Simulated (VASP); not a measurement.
# Density of states of MnGa₄

MnGa₄ (space group Im3̄m, No. 229), with a = 5.456 Å. Calculated in VASP with the PBEsol functional (7 × 7 × 7 k-points). Moments: Mn 1.0 μB, half of them up and half down, so that they cancel. Other orders can lie lower. The curves are smoothed (Gaussian, σ = 0.1 eV). Projections count the spheres around the atoms, so they don't add up to the total; percentages are shares of the projected part. Zero is the Fermi level.

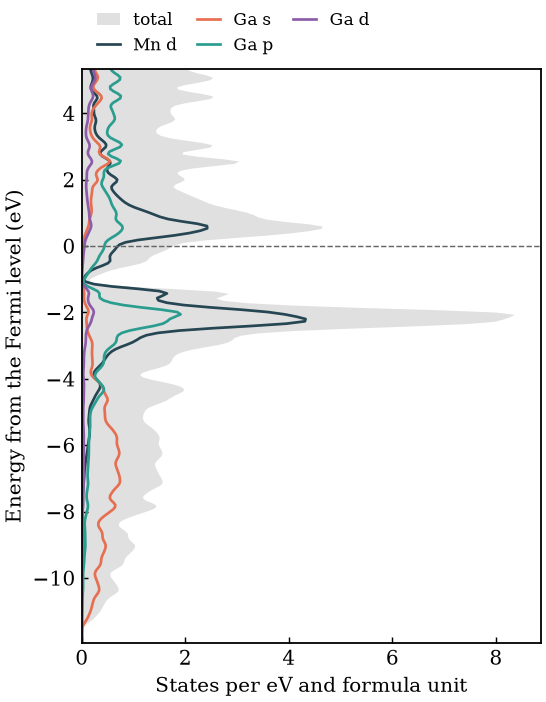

At the Fermi level the density of states is 1.7 states per eV and formula unit, a mix of Mn d (57 %) and Ga p (36 %). The tallest filled peak in the plot stands near −2.1 eV and is mostly Mn d (63 %) with Ga p (28 %).

Run time: 1.9 min on 8 MPI ranks of AMD EPYC 7R43 (Zen 3), shared host (VASP, SCF and DOS, PBEsol+D3(BJ), spin-polarised, MnGa4, 10 atoms, k-mesh 7×7×7, cutoff 400 eV).
